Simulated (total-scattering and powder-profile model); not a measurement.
# How small crystallites broaden the lines of KCNS

KCNS in the orthorhombic space group Pbcm; a = 6.660 Å, b = 6.635 Å and c = 7.580 Å. The lines were simulated for Cu Kα₁ and Kα₂ radiation with everything equal but the crystallites: large ones, ones of 100 nm and 20 nm, and ones with a microstrain of 0.4 %. The left panel shows the shape that the simulation gives one line, without its neighbours; the right one shows the widths of all lines. All widths are those of the Kα₁ line alone; the Kα₂ line beside it widens the peak that is measured.

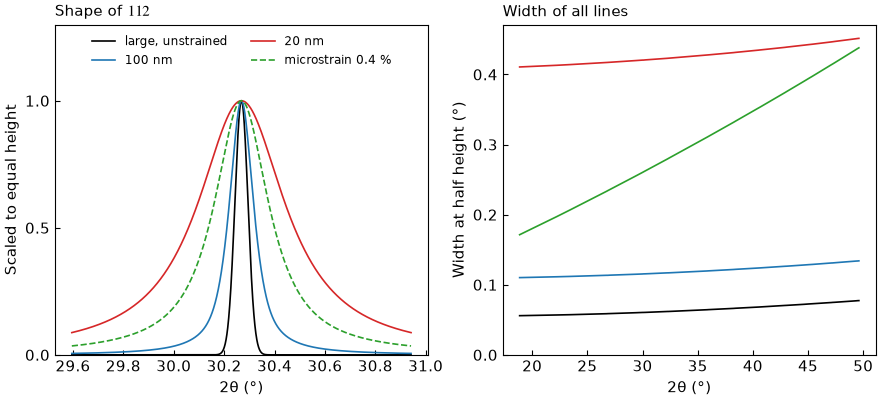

(112) at 30.3° is 0.061° wide for large, unstrained crystallites, which is the instrument's share, and 0.421° for crystallites of 20 nm. Scherrer's formula D = 0.9λ/(β cos θ), with the difference of 0.360° as β, gives 23 nm against the 20 nm put in; the two widths don't simply add, since the instrument's part is Gaussian and that of the size Lorentzian. Microstrain, a spread of the lattice constants, broadens lines by 4ε tan θ and so acts most at high angles (0.171° to 0.438° wide over this range at 0.4 %), while the size broadens them by 1/cos θ, nearly evenly at low angles. That difference tells the two apart.
